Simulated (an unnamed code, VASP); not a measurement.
# CdSe in two plane-wave programs

Wanted: the spread between two codes on one cell, functional and k mesh.

Program: the unnamed code. Level of theory: plane waves, with VASP 6.6.1 beside it; band structure at r2SCAN-EpsX. Results are calculated unless marked as measured.

## Step 1: Set-up

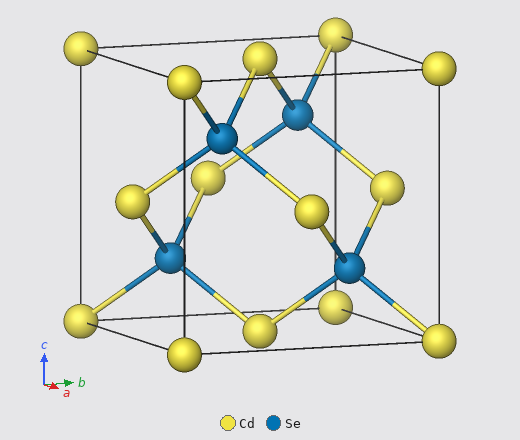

The starting structure, seen slightly off an axis (cadmium yellow, selenium blue). This picture shows the conventional cell, with its axes. Bonds to atoms that aren't drawn are left out. Some periodic images of atoms are drawn too.

As a file:

```cif
data_structure
_symmetry_space_group_name_H-M 'F-43m'
_symmetry_Int_Tables_number 216
_cell_length_a 6.1405
_cell_length_b 6.1405
_cell_length_c 6.1405
_cell_angle_alpha 90.000
_cell_angle_beta 90.000
_cell_angle_gamma 90.000
_cell_volume 231.54
loop_
_atom_site_label
_atom_site_type_symbol
_atom_site_symmetry_multiplicity
_atom_site_Wyckoff_symbol
_atom_site_fract_x
_atom_site_fract_y
_atom_site_fract_z
_atom_site_occupancy
Cd1 Cd 4 a 0.00000 0.00000 0.00000 1
Se1 Se 4 c 0.25000 0.25000 0.25000 1
```

## Step 2: VASP: band structure, r2SCAN-EpsX

Levels along a path test the potential and the projectors away from the mesh points.

Lines of VASP's logs that name or quote its potential files are left out.

Contents of INCAR:

```
SYSTEM = CdSe
PREC = Accurate
ENCUT = 400
EDIFF = 1E-06
NELM = 100
ISMEAR = 0
SIGMA = 0.02
LREAL = .FALSE.
ALGO = Normal
LHFCALC = .TRUE.
AEXX = 0.111
METAGGA = R2SCAN
LASPH = .TRUE.
NBANDS = 15
PRECFOCK = Fast
HFRCUT = -1
LORBIT = 11
LWAVE = .FALSE.
LCHARG = .FALSE.
KPAR = 4
```

Contents of POSCAR:

```
CdSe
1.0
    0.0000000000      3.0702711986      3.0702711986
    3.0702711986      0.0000000000      3.0702711986
    3.0702711986      3.0702711986      0.0000000000
Cd Se
1 1
Direct
    0.0000000000      0.0000000000      0.0000000000
    0.7500000000      0.7500000000      0.7500000000
```

Contents of KPOINTS:

```
Automatic mesh
0
Gamma
4 4 4
0 0 0
```

Contents of KPOINTS_OPT:

```
Line mode
6
Line-mode
Reciprocal
  0.00000000   0.00000000   0.00000000 GAMMA
  0.50000000   0.00000000   0.50000000 X

  0.50000000   0.00000000   0.50000000 X
  0.50000000   0.25000000   0.75000000 W

  0.50000000   0.25000000   0.75000000 W
  0.37500000   0.37500000   0.75000000 K

  0.37500000   0.37500000   0.75000000 K
  0.00000000   0.00000000   0.00000000 GAMMA

  0.00000000   0.00000000   0.00000000 GAMMA
  0.50000000   0.50000000   0.50000000 L

  0.50000000   0.50000000   0.50000000 L
  0.62500000   0.25000000   0.62500000 U

  0.62500000   0.25000000   0.62500000 U
  0.50000000   0.25000000   0.75000000 W

  0.50000000   0.25000000   0.75000000 W
  0.50000000   0.50000000   0.50000000 L

  0.50000000   0.50000000   0.50000000 L
  0.37500000   0.37500000   0.75000000 K

  0.62500000   0.25000000   0.62500000 U
  0.50000000   0.00000000   0.50000000 X
```

Potentials, in the order of the species: Cd and Se (PBE family, release 64).

Run with:

```console
> mpirun -np 4 vasp_std
```

Numbers of over 12 decimals in the logs are rounded to 6 here.

Output:

```text
[banner, memory and clock lines left out]
running    4 mpi-ranks, on    1 nodes
 distrk:  each k-point on    1 cores,    4 groups
 distr:  one band on    1 cores,    1 groups

 POSCAR found type information on POSCAR CdSe
 POSCAR found :  2 types and       2 ions
|                                                                             |
|               ----> ADVICE to this user running VASP <----                  |
|                                                                             |
|     You enforced a specific xc type in the INCAR file but a different       |
|     [... a line on the potential file left out ...]
|     I HOPE YOU KNOW WHAT YOU ARE DOING!                                     |
|                                                                             |

 LDA part: xc-table for (None), standard interpolation
 found WAVECAR, reading the header
 POSCAR, INCAR and KPOINTS ok, starting setup
 FFT: planning ... GRIDC
 FFT: planning ... GRID_SOFT
 FFT: planning ... GRID
 HFRCUT set to (new)   9.598806
 reading WAVECAR
 the WAVECAR file was read successfully
 initial charge from wavefunction
 entering main loop
       N       E                     dE             d eps       ncg     rms          rms(c)
DAV:   1    -0.334283423736E+02   -0.33428E+02   -0.44906E-01   240   0.636E+00    0.204E+00
DAV:   2    -0.334278225233E+02    0.51985E-03   -0.29258E-02   275   0.211E+00    0.105E+00
DAV:   3    -0.334274860512E+02    0.33647E-03   -0.29340E-03   268   0.599E-01    0.598E-01
DAV:   4    -0.334275931782E+02   -0.10713E-03   -0.51234E-04   254   0.215E-01    0.356E-01
DAV:   5    -0.334276636205E+02   -0.70442E-04   -0.10229E-04   289   0.926E-02    0.210E-01
DAV:   6    -0.334276940125E+02   -0.30392E-04   -0.22267E-05   268   0.461E-02    0.123E-01
DAV:   7    -0.334277059681E+02   -0.11956E-04   -0.76920E-06   275   0.273E-02    0.721E-02
DAV:   8    -0.334277104075E+02   -0.44394E-05   -0.31027E-06   275   0.172E-02    0.420E-02
DAV:   9    -0.334277118642E+02   -0.14567E-05   -0.12793E-06   211   0.110E-02    0.247E-02
DAV:  10    -0.334277121995E+02   -0.33526E-06   -0.65867E-07   176   0.808E-03
   1 F= -.33427712E+02 E0= -.33427712E+02  d E =-.340592E-22
 Start KPOINTS_OPT (optional k-point list driver)
k-point batch [1-8\60]
       N       E                     dE             ncg
DAV:   1    -0.319218098862E+02   -0.28231E+04      240
DAV:   2    -0.910587757068E+03   -0.87867E+03      268
DAV:   3    -0.948506091365E+03   -0.37918E+02      289
DAV:   4    -0.948791297633E+03   -0.28521E+00      338
DAV:   5    -0.948792518924E+03   -0.12213E-02      331
DAV:   6    -0.948792530058E+03   -0.11134E-04      324
DAV:   7    -0.948792530205E+03   -0.14743E-06      246
[...]
k-point batch [57-60\60]
       N       E                     dE             ncg
DAV:   1     0.206268115908E+04   -0.20488E+04      120
DAV:   2     0.163105500201E+04   -0.43163E+03      141
DAV:   3     0.161240233515E+04   -0.18653E+02      141
DAV:   4     0.161227255973E+04   -0.12978E+00      162
DAV:   5     0.161227195968E+04   -0.60005E-03      176
DAV:   6     0.161227195474E+04   -0.49370E-05      169
DAV:   7     0.161227195468E+04   -0.59584E-07      123
```

Parts of OUTCAR (step 2):

```text
ion  position               nearest neighbor table
   1  0.000  0.000  0.000-   2 2.66   2 2.66   2 2.66   2 2.66
   2  0.750  0.750  0.750-   1 2.66   1 2.66   1 2.66   1 2.66

  LATTYP: Found a face centered cubic cell.
 ALAT       =     6.1405423972

 Subroutine GETGRP returns: Found 24 space group operations
 (whereof 24 operations were pure point group operations)

The static configuration has the point symmetry T_d .

 Found      8 irreducible k-points:

   k-points           NKPTS =      8   k-points in BZ     NKDIM =     64   number of bands    NBANDS=     15

   dimension x,y,z NGX =    28 NGY =   28 NGZ =   28
   dimension x,y,z NGXF=    56 NGYF=   56 NGZF=   56

   ENCUT  =  400.0 eV  29.40 Ry    5.42 a.u.   7.08  7.08  7.08*2*pi/ulx,y,z

   NELECT =      18.0000    total number of electrons

 k-points in reciprocal lattice and weights: Automatic mesh
   0.00000000  0.00000000  0.00000000       0.016
   0.25000000  0.00000000  0.00000000       0.125
   0.50000000  0.00000000  0.00000000       0.062
   0.25000000  0.25000000  0.00000000       0.094
   0.50000000  0.25000000  0.00000000       0.375
  -0.25000000  0.25000000  0.00000000       0.188
   0.50000000  0.50000000  0.00000000       0.047
  -0.25000000  0.50000000  0.25000000       0.094

  exchange ACFDT corr.  =         0.00000000  see jH, gK, PRB 81, 115126

 average (electrostatic) potential at core
       1 -41.9485       2 -58.5927

 E-fermi :   0.1984

 k-point     1 :       0.0000    0.0000    0.0000
  band No.  band energies     occupation
    ...
      5      -8.1998      2.00000
      6      -8.1998      2.00000
      7       0.0654      2.00000
      8       0.0654      2.00000
      9       0.0654      2.00000
     10       1.6944      0.00000
     11       7.2215      0.00000
     12       7.2216      0.00000
     13       7.2216      0.00000
     14      10.9983      0.00000
    ...

 k-point     2 :       0.2500    0.0000    0.0000
  band No.  band energies     occupation
    ...
      5      -8.1981      2.00000
      6      -8.1980      2.00000
      7      -2.5739      2.00000
      8      -0.3315      2.00000
      9      -0.3315      2.00000
     10       3.4028      0.00000
     11       7.1197      0.00000
     12       7.7308      0.00000
     13       7.7308      0.00000
     14      11.3236      0.00000
    ...

 k-point     3 :       0.5000    0.0000    0.0000
  band No.  band energies     occupation
    ...
      5      -8.1795      2.00000
      6      -7.9014      2.00000
      7      -4.3465      2.00000
      8      -0.6796      2.00000
      9      -0.6796      2.00000
     10       3.5372      0.00000
     11       7.6649      0.00000
     12       7.6650      0.00000
     13       8.5053      0.00000
     14      11.2686      0.00000
    ...

  energy-cutoff  :      400.00
  volume of cell :       57.88
      direct lattice vectors                 reciprocal lattice vectors
     0.000000000  3.070271199  3.070271199    -0.162852063  0.162852063  0.162852063
     3.070271199  0.000000000  3.070271199     0.162852063 -0.162852063  0.162852063
     3.070271199  3.070271199  0.000000000     0.162852063  0.162852063 -0.162852063

 POSITION                                       TOTAL-FORCE (eV/Angst)
 -----------------------------------------------------------------------------------
      0.00000      0.00000      0.00000        -0.000000     -0.000000     -0.000000
      4.60541      4.60541      4.60541         0.000000      0.000000      0.000000
 -----------------------------------------------------------------------------------
    total drift:                               -0.000045     -0.000033     -0.000027

  FREE ENERGIE OF THE ION-ELECTRON SYSTEM (eV)
  ---------------------------------------------------
  free  energy   TOTEN  =       -33.4277121995 eV

  energy  without entropy=      -33.4277121995  energy(sigma->0) =      -33.42771220

 total charge
# of ion       s       p       d       tot
------------------------------------------
    1        0.404   0.292   9.586  10.281
    2        1.438   2.465   0.019   3.922
--------------------------------------------------
tot          1.842   2.757   9.605  14.204

[... 3 further parts left out ...]
```

(Continued in part 2 of 2.)

[Lines on the potential files, build, host, timing and source positions are cut from VASP's logs without a mark.]

[Logs are printed without paths, hosts, clocks, repeated set-up lines and the standing remarks that a program may print on its own settings, such as how far it seeks lower states.]

[Hosts, paths, dates, database ids (printed as entryN), source tags and the programs' standing remarks are cut or masked in the printed files.]
